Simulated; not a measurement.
## O_F in LaOF (P4/nmm): charge-transition levels and formation energies

Charge states of O_F in LaOF (P4/nmm), set against the band edges. Model: a cell of 72 host atoms with 1 F taken out and 1 O put in.

Main program and level: unnamed code; place-levels on PBEsol runs: charge-transition levels and formation energies with image-charge correction and potential alignment at the atomic sites.

### 1. Starting point

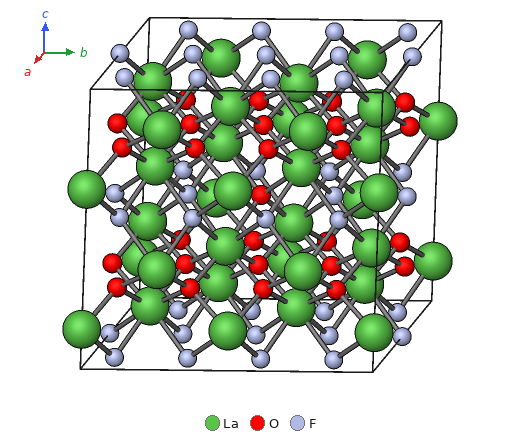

The starting structure, seen slightly off an axis (lanthanum green, oxygen red, fluorine light blue). Some periodic images of atoms are drawn too.

The cell holds 72 atoms: 24 La, 25 O and 23 F. Cell: a = 9.034 Å, b = 11.427 Å, c = 11.556 Å, α = 90.0°, β = 90.0°, γ = 108.4°. It derives from LaOF (space group P4/nmm). Nearest the centre at fractional (0.667, 0.667, 0.500): O72 at 0.00 Å, La39 at 2.60 Å, La60 at 2.60 Å, La59 at 2.60 Å, La38 at 2.60 Å, F67 at 2.86 Å, F33 at 2.86 Å, F69 at 2.86 Å.

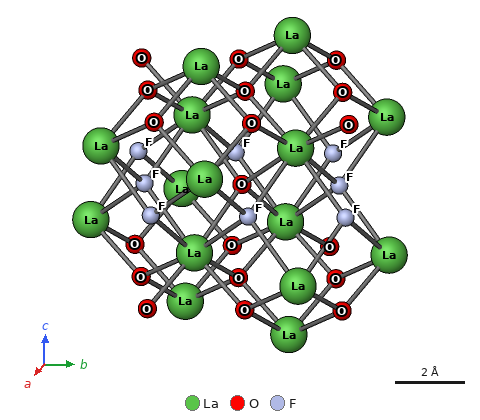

The atoms within 5 Å of the centre.

Known beforehand: the electronic dielectric constant, (3.78, 3.78, 3.33), and the static one, (17.99, 17.99, 12.96), computed on the host (DFPT, PBEsol, on the r2SCAN cell), and a cell off the functional's own equilibrium shifts the ionic part.

The cell's shortest repeat is 9.0 Å.

### 2. Charge states

A transition level is the Fermi level at which two charge states cost the same, so each charge needs its own total energy, at its own relaxed structure.

Each atom starts 0.05 Å or so off its site in a random direction: a symmetric start keeps its symmetry, and would miss off-centre moves and Jahn–Teller distortions. Forces are taken at one point at (¼, ¼, ¼). The cell holds 1 electron more than the neutral one, with a uniform background that keeps it neutral on the whole.

The sampling was tested on the host first: at the k-points planned (1x1x1 shifted 0.25 0.25 0.25) its energy lies 0.000 eV an atom from the dense-mesh value, under the bound of 0.02 eV set for this test; that bounds the host's error, not the defect's.

One of the inputs; charge, spin and start change from state to state.

qm1.relax/input.yaml

```yaml
crystal:
  lattice:
    - [8.08045284, 4.04022642, 0.0]
    - [-8.08045284, 8.08045284, 0.0]
    - [0.0, 0.0, 11.55571161]
  atoms:
    - { symbol: La, position: [0.16666667, 0.41666667, 0.35805185] }
    - { symbol: La, position: [0.5, 0.25, 0.35805185] }
[... 9 atom lines left out ...]
    - { symbol: O, position: [0.66666667, 0.41666667, 0.25] }
[... 17 atom lines left out ...]
    - { symbol: O, position: [0.66666667, 0.41666667, 0.75] }
[... 2 atom lines left out ...]
    - { symbol: F, position: [0.66666667, 0.41666667, 0.5] }
    - { symbol: F, position: [0.0, 0.0, 0.5] }
    - { symbol: F, position: [0.33333333, 0.33333333, 0.5] }
[... 2 atom lines left out ...]
    - { symbol: La, position: [0.5, 0.75, 0.35805185] }
    - { symbol: La, position: [0.83333333, 0.58333333, 0.35805185] }
[... 5 atom lines left out ...]
    - { symbol: O, position: [0.66666667, 0.66666667, 0.25] }
    - { symbol: O, position: [0.0, 0.75, 0.25] }
[... 12 atom lines left out ...]
    - { symbol: La, position: [0.5, 0.5, 0.64194815] }
    - { symbol: La, position: [0.83333333, 0.83333333, 0.64194815] }
[... 2 atom lines left out ...]
    - { symbol: O, position: [0.66666667, 0.66666667, 0.75] }
    - { symbol: O, position: [0.0, 0.75, 0.75] }
[... 1 atom line left out ...]
    - { symbol: O, position: [0.66666667, 0.91666667, 0.75] }
    - { symbol: F, position: [0.0, 0.75, 0.5] }
    - { symbol: F, position: [0.33333333, 0.58333333, 0.5] }
    - { symbol: F, position: [0.66666667, 0.91666667, 0.5] }
    - { symbol: F, position: [0.0, 0.5, 0.5] }
    - { symbol: F, position: [0.33333333, 0.83333333, 0.5] }
    - { symbol: O, position: [0.66666667, 0.66666667, 0.5] }
  host:
    repeats: [1, 2, 2]
    atoms:
      - { symbol: La, position: [0.16666667, 0.83333333, 0.71610369] }
      - { symbol: La, position: [0.5, 0.5, 0.71610369] }
      # ... 16 more atoms of the perfect host
total_charge: -1
basis:
  ecutwfc: 420
  xc_grid: 2
hamiltonian:
  xc: pbesol
kpoints:
  mp_grid: { grid: [1, 1, 1], shift: [0.25, 0.25, 0.25] }
scf:
  occupations: { method: fixed }
  max_iter: 60
output:
  forces: true
  charged_corrections:
    epsilon: [3.78, 3.78, 3.33]
    static_epsilon: [17.99, 17.99, 12.96]
    defect_position: [0.666667, 0.666667, 0.5]
relax:
  f_tol: 0.02
  max_steps: 80
  random_displacement: { amplitude: 0.05, seed: 6377 }
checkpoint:
  write: "../qm1.relax.run"
  compress: false
  write_wavefunctions: true
  write_every: 100000
```

Launch:

```
> dft run input.yaml --threads 4 --pin off --max-ram 7536MiB --backend cpu --events-out ev --progress --plain --runs-dir out
```

Defect states can disperse in a cell of this size, so the energy is taken again at a 2×2×2 shifted mesh, on the relaxed structure.

The run of this state that the levels use, under PBEsol:

qm1.point/input.yaml

```yaml
crystal:
  checkpoint: "../qm1.relax.run"
  host: checkpoint
total_charge: -1
basis:
  ecutwfc: 420
  xc_grid: 2
hamiltonian:
  xc: pbesol
kpoints:
  mp_grid: { grid: [2, 2, 2], shift: [0.5, 0.5, 0.5] }
scf:
  occupations: { method: fermi_dirac, width: 0.01 }
  max_iter: 60
output:
  forces: true
  eigenvalues: true
  charged_corrections:
    epsilon: [3.78, 3.78, 3.33]
    static_epsilon: [17.99, 17.99, 12.96]
    defect_position: [0.666667, 0.666667, 0.5]
  eigenstates: { localisation: true }
  populations: true
  band_densities: [{ bands: [v1, v1] }, { bands: [c1, c1] }]
  write_density: true
  write_potential: true
  volumetric_format: npy
  elf: true
checkpoint:
  read: "../qm1.relax.run"
  write: "../qm1.point.run"
  compress: false
  write_wavefunctions: false
  write_every: 100000
```

Relaxations under PBEsol at one point at (¼, ¼, ¼); times on 4 threads of Arm Neoverse V2, shared host:

```csv
charge,moment (μB),occupations,outcome,steps,largest displacement against the far atoms (Å),time
−1,0,fixed,converged,5,0.14,1.8 min
0,1,fixed,converged,7,0.11,8 min
```

Single points under PBEsol at a 2×2×2 shifted mesh; times on 4 threads of Arm Neoverse V2, shared host:

```csv
charge,moment (μB),occupations,outcome,time
−1,0,fermi-dirac,converged,2.5 min
0,1,fermi-dirac,converged,8.4 min
```

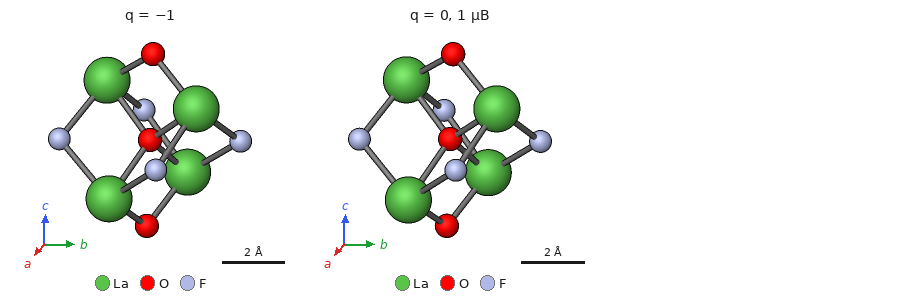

The structures near the centre after relaxation with PBEsol, by charge.

Distances (Å) from O72 to the nearest atoms after relaxation with PBEsol:

```csv
charge,moment (μB),1.,2.,3.,4.,5.,6.
−1,0,La 2.47,La 2.47,La 2.47,La 2.47,F 2.93,F 2.94
0,1,La 2.46,La 2.47,La 2.52,La 2.53,O 2.89,F 2.92
```

### 3. Placing the levels, PBEsol

A charged cell interacts with its images and the background, and its potential has another zero than the host's. place-levels removes the first by a point-charge model, screened by the static dielectric constant since the ions have relaxed around the charge, and the second by comparing potentials at atoms far from the defect.

The host is a run of the defect-free crystal in the same cutoffs, grids and k-points, so that basis and sampling errors cancel in part in the differences. Its band edges come from a run of the primitive cell that searches the zone for them. The host is run in a cell of 18 atoms on a matching mesh. Chemical potentials are energies per atom of F (F2 molecule) and O (O2 molecule), run with the same functional and cutoff.

levels.point.yaml

```yaml
host:
  run: host.point.run
  levels_from: { run: edges.point.run }
states: [qm1.point.run, q0_M1.point.run]
geometry_from:
  qm1.point.run: qm1.relax.run
  q0_M1.point.run: q0_M1.relax.run
  host.point.run: host.relax.run
chemical_potentials:
  F:
    energy: -797.642924
    dataset: <sha256 of the dataset>
  O:
    energy: -558.282649
    dataset: "<sha256 of the dataset>"
epsilon: [3.78, 3.78, 3.33]
static_epsilon: [17.99, 17.99, 12.96]
vertical:
  - { from: qm1.point.run, to: qm1.point_neutral.run }
```

Launch:

```
> dft place-levels levels.point.yaml -- --threads 4 --pin off --max-ram 7536MiB
```

Numbers of over 12 decimals in the logs are rounded to 6 here.

Output:

```text
[... repeated set-up lines and file paths are left out, and long positions are rounded to six places ...]
(0/-1) 0.106 eV above the valence edge, 4.500 eV under the conduction edge
formation energy of charge 0: +3.753 eV with the Fermi level at the valence edge
formation energy of charge -1: +3.859 eV with the Fermi level at the valence edge
vertical -1 to 0: no energy, since no alignment is typed
  the change from vertical[0].from (qm1.point.run) to vertical[0].to (qm1.point_neutral.run): by its potential at epsilon [3.78, 3.78, 3.33] it stands at 0.667 0.667 0.502, with an rms radius of about 6.1 Å (3.0 3.5 4.1 Å across the planes of the cell's [...]
  edges by pbesol of host.levels_from (edges.point.run), its mesh sampled to repeats of 28.28 Å (the valence edge +0.028 eV and the conduction edge -0.053 eV from those of the host's own run), gap 4.605 eV; the host is sampled to repeats of 24.24 Å
  the defect's cells are sampled to repeats of 24.24 Å, like sampling
  charge 0: +0.000 eV for its dipole among its images, +0.000 omitted
  states[1] (q0_M1.point.run): levels filled in part (TS 0.008 eV): its energy is of no whole electron's
  charge -1: -180441.3277 eV with its correction of +0.087 eV, at epsilon [17.99, 17.99, 12.96], aligned at sites: +0.0290 eV, mean over 49 atomic sites at or beyond 4.52 Å from the defect at [0.6667, 0.6667, 0.5000], with +0.000000 for the charge's moments [...]
  of states[1] (q0_M1.point.run): its displacements don't fall off away from the defect: farther atoms stand 0.02 Å off the host's places. [...]
  of states[0] (qm1.point.run): it parts from the run at its places by a charge that spreads by about 4.1 Å along one vector (2 Å or more is wide), by its potential at epsilon [3.78, 3.78, 3.33], taken for that of held ions (one typed too small widens it), [...]
  of vertical[0].from (qm1.point.run): its displacements don't fall off away from the defect: farther atoms stand 0.026 Å off the host's places. [...]
  vertical[0].to (qm1.point_neutral.run): levels filled in part (TS 0.010 eV): its energy is of no whole electron's
  of vertical[0].to (qm1.point_neutral.run): its displacements don't fall off away from the defect: farther atoms stand 0.026 Å off the host's places. [...]
```

Elapsed: 0.21 s, on 4 threads of Arm Neoverse V2, shared host.

Under PBEsol the gap is 4.61 eV, (0/−1) 0.11 eV.

Levels between the charges placed, in eV above the valence top:

```csv
,gap (eV),(0/−1)
PBEsol,4.61,0.11
```

Corrections by state:

```csv
charge,moment (μB),image terms and alignment (eV),band filling (eV),ε used,"over the lowest of its charge, as the program ranks them, band filling apart (eV)"
0,1.0,0.000,-,-,0.000
−1,0.0,0.087,-,"principal values (12.96, 17.99, 17.99)",0.000
```

The charged structures listed were also run neutral, and place-levels reads from each pair, by the potential or the spins, how wide the charge is by which they differ; that can be the carrier of either run.

```csv
charge,rms radius (Å),spread where it is widest against the cell (Å),wide from (Å),reading
−1,6.1,4.09,2.00,wide
```

The neutral runs of these pairs need not share the spin of the lowest neutral state, and very wide values only mean spread over the cell.

From the program's caveats on the states, each cut to its opening words:

- charge 0 (1 μB): its displacements don't fall off away from the defect: farther atoms stand 0.02 Å off the host's places
- charge −1: it parts from the run at its places by a charge that spreads by about 4.1 Å along one vector (2 Å or more is wide), by its potential at epsilon [3.78, 3.78, [...]
- charge −1: its displacements don't fall off away from the defect: farther atoms stand 0.026 Å off the host's places

Chemical potentials of the elements' reference phases, run alike. Formation energies (elemental references), with the Fermi level at the valence top and at the conduction bottom (gap 4.61 eV):

```csv
charge,at valence top (eV),at conduction bottom (eV),correction included (eV)
0,3.75,3.75,0.00
−1,3.86,-0.75,0.09
```

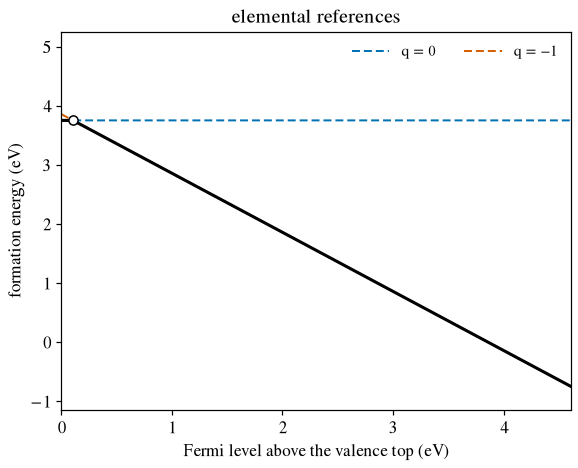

Formation energy against Fermi level; the thick line follows the lowest charge state and circles mark the transition levels.

The charge transition levels (eV, zero at the valence-band top of the host):

```csv
,conduction bottom,valence top
O_F,4.61,0.00
```

```csv
,level,energy (eV)
O_F,(0/−1),0.11
```

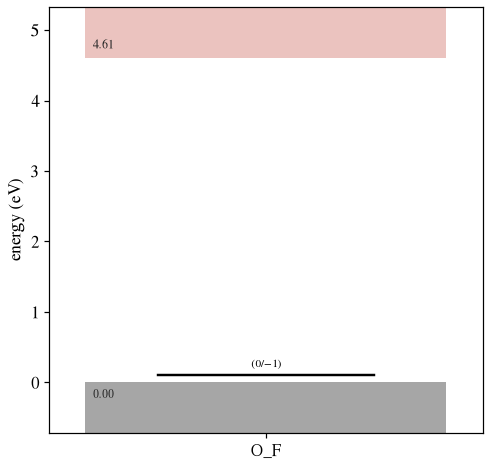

Charge transition levels. Shaded: valence and conduction bands.

### 4. The same at the relaxations' own k-points

The relaxations' own energies give the levels at their sampling, for comparison.

levels.relax_mesh.yaml

```yaml
host:
  run: host.relax.run
  levels_from: { run: edges.relax.run }
states: [qm1.relax.run, q0_M1.relax.run]
chemical_potentials:
  F:
    energy: -797.642924
    dataset: <sha256 of the dataset>
  O:
    energy: -558.282649
    dataset: "<sha256 of the dataset>"
```

Launch:

```
> dft place-levels levels.relax_mesh.yaml -- --threads 4 --pin off --max-ram 7536MiB
```

Output:

```text
(0/-1) 0.104 eV above the valence edge, 4.502 eV under the conduction edge
formation energy of charge 0: +3.753 eV with the Fermi level at the valence edge
formation energy of charge -1: +3.857 eV with the Fermi level at the valence edge
  edges by pbesol of host.levels_from (edges.relax.run), its mesh sampled to repeats of 28.28 Å (the valence edge +0.078 eV and the conduction edge -0.059 eV from those of the host's own run), gap 4.605 eV; the host is sampled to repeats of 14.67 Å
[... the lines on each state left out ...]
```

Run time: 0.09 s. Hardware: 4 threads.

Levels between neighbouring charges, in eV above the valence top:

```csv
,gap (eV),(0/−1)
"one point at (¼, ¼, ¼)",4.61,0.10
a 2×2×2 shifted mesh,4.61,0.11
```

Going from one point at (¼, ¼, ¼) to a 2×2×2 shifted mesh moves the levels that carry no band-filling term by up to 0.00 eV and formation energies against the elements by up to 0.00 eV.

### 5. Levels against the band edges, r2SCAN

r2SCAN on the same structure is run to see how far the result rests on the functional, though not on the errors that semilocal functionals share; the sampling changes too, to one point at (¼, ¼, ¼), so differences hold both changes.

qm1.r2scan/input.yaml

```yaml
crystal:
  checkpoint: "../qm1.relax.run"
  host: checkpoint
total_charge: -1
basis:
  ecutwfc: 500
  xc_grid: 2
hamiltonian:
  xc: r2scan
kpoints:
  mp_grid: { grid: [1, 1, 1], shift: [0.25, 0.25, 0.25] }
scf:
  occupations: { method: fermi_dirac, width: 0.01 }
  max_iter: 60
output:
  forces: true
  eigenvalues: true
  charged_corrections:
    epsilon: [3.78, 3.78, 3.33]
    static_epsilon: [17.99, 17.99, 12.96]
    defect_position: [0.666667, 0.666667, 0.5]
checkpoint:
  write: "../qm1.r2scan.run"
  compress: false
  write_wavefunctions: false
  write_every: 100000
```

Run time: 54 s. Hardware: 4 threads; peak memory 3.3 GiB; 3.5 min of CPU time.

levels.r2scan.yaml

```yaml
host:
  run: host.r2scan.run
  levels_from: { run: edges.r2scan.run }
states: [qm1.r2scan.run, q0_M1.r2scan.run]
geometry_from:
  qm1.r2scan.run: qm1.relax.run
  q0_M1.r2scan.run: q0_M1.relax.run
  host.r2scan.run: host.relax.run
chemical_potentials:
  F:
    energy: -806.855705
    dataset: <sha256 of the dataset>
  O:
    energy: -565.983079
    dataset: "<sha256 of the dataset>"
```

Launch:

```
> dft place-levels levels.r2scan.yaml -- --threads 4 --pin off --max-ram 7536MiB
```

Output:

```text
(0/-1) 0.176 eV above the valence edge, 4.931 eV under the conduction edge
formation energy of charge 0: +4.100 eV with the Fermi level at the valence edge
formation energy of charge -1: +4.276 eV with the Fermi level at the valence edge
  edges by r2scan of host.levels_from (edges.r2scan.run), its mesh sampled to repeats of 28.28 Å (the valence edge +0.076 eV and the conduction edge -0.061 eV from those of the host's own run), gap 5.106 eV; the host is sampled to repeats of 14.67 Å
[... the lines on each state left out ...]
```

Run time: 0.15 s. Hardware: 4 threads.

Under r2SCAN the gap is 5.11 eV, (0/−1) 0.18 eV.

### 6. What a wrong or other choice does

In this try the input is made faulty on purpose, to show what that does.

Another version of the file is tried.

levels.try1.yaml is levels.point.yaml with these lines changed:

```diff
-  F:
-    energy: -797.642924
-    dataset: <sha256 of the dataset>
-  O:
-    energy: -558.282649
-    dataset: "<sha256 of the dataset>"
+  F: -797.642924
+  O: -558.282649
```

Launch:

```
> dft place-levels levels.try1.yaml -- --threads 4 --pin off --max-ram 7536MiB
```

Output:

```text
Error: YAML parse error: error: line 10 column 3: chemical_potentials.O: expected a mapping of `energy` and `dataset` (the content sha256 that the runs behind the energy print of the element's pseudopotential file), got a number
  --> <input>:10:3
   |
 8 |   host.point.run: host.relax.run
 9 | chemical_potentials:
10 |   F: -797.642924
   |   ^ chemical_potentials.O: expected a mapping of `energy` and `dataset` (the content sha256 that the runs behind the energy print of the element's pseudopotential file), got a number
11 |   O: -558.282649
12 | epsilon: [3.78, 3.78, 3.33]
   |
```

Elapsed: 0.01 s, on 4 threads of Arm Neoverse V2, shared host.

The change: chemical potentials as bare numbers.

No levels were formed: the file was rejected.

### 7. The ladder

Levels between neighbouring charges, in eV above each run's own valence top:

```csv
,gap (eV),(0/−1),CPU time a state at this stage (restarts are quicker than cold starts)
"PBEsol, 2×2×2 shifted mesh",4.61,0.11,22 min
"r2SCAN on PBEsol structures, (¼, ¼, ¼)",5.11,0.18,12 min
```

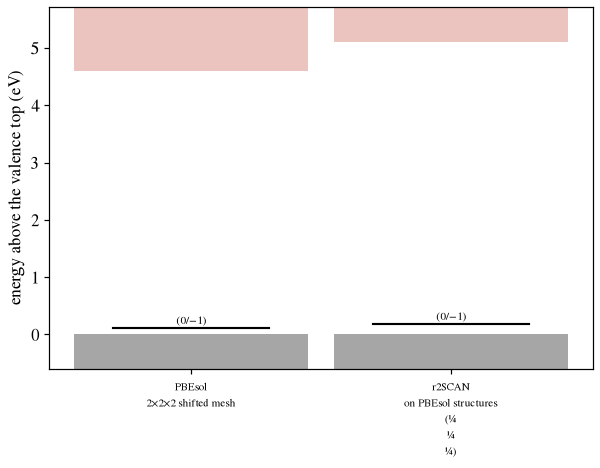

Levels between stable charges at each rung, each against its own band edges (shaded).

### 8. What came out

```yaml
gap_of_the_host: 4.61 eV (PBEsol)
level_0_minus_1: 0.11 eV above the valence top
lowest_of_the_charges_placed_just_above_the_valence_top_0p02_ev: 0
lowest_of_the_charges_placed_just_below_the_conduction_bottom_0p02_ev: −1
lowest_formation_energy_at_mid_gap_of_the_charges_run_elemental_references: 1.56 eV
```

**Reading.** Of the charges placed (−1 and 0), the lowest changes at 0.11 eV (0/−1) above the valence top, in a gap of 4.61 eV. (0/−1) lies 0.11 eV from a band edge, less than the doubt on such levels. Charges above 0 and below −1 were not placed, so these runs say nothing of levels that involve them. States placed: 0 at 1 μB; −1 at 0 μB. Other spin states or structures, where not listed, weren't placed. Going from one point at (¼, ¼, ¼) to a 2×2×2 shifted mesh moves the levels that carry no band-filling term by up to 0.00 eV and formation energies against the elements by up to 0.00 eV. Keep in mind: PBEsol makes the gap too small and tends to spread out bound carriers; where a gas molecule sets a chemical potential or the host's formation energy, its binding is uncorrected; spin–orbit coupling, which can matter with heavy atoms, is left out; force components of up to 0.13 eV/Å remain in a run at the final settings.

[Logs are printed without paths, hosts, clocks, repeated set-up lines and the standing remarks that a program may print on its own settings, such as how far it seeks lower states.]

[Hosts, paths, dates, database ids (printed as entryN), source tags and the programs' standing remarks are cut or masked in the printed files.]

[Where a table of states has a column of steps, it counts the stored structures, which are thinned; the runs took as many ionic steps or more.]

[A defect's name tells the site on which it was built; relaxed atoms can leave that site.]

[For some hosts the program warned that the k-mesh of the response run may be too coarse for force constants and the static dielectric constant; such warnings are not shown here.]
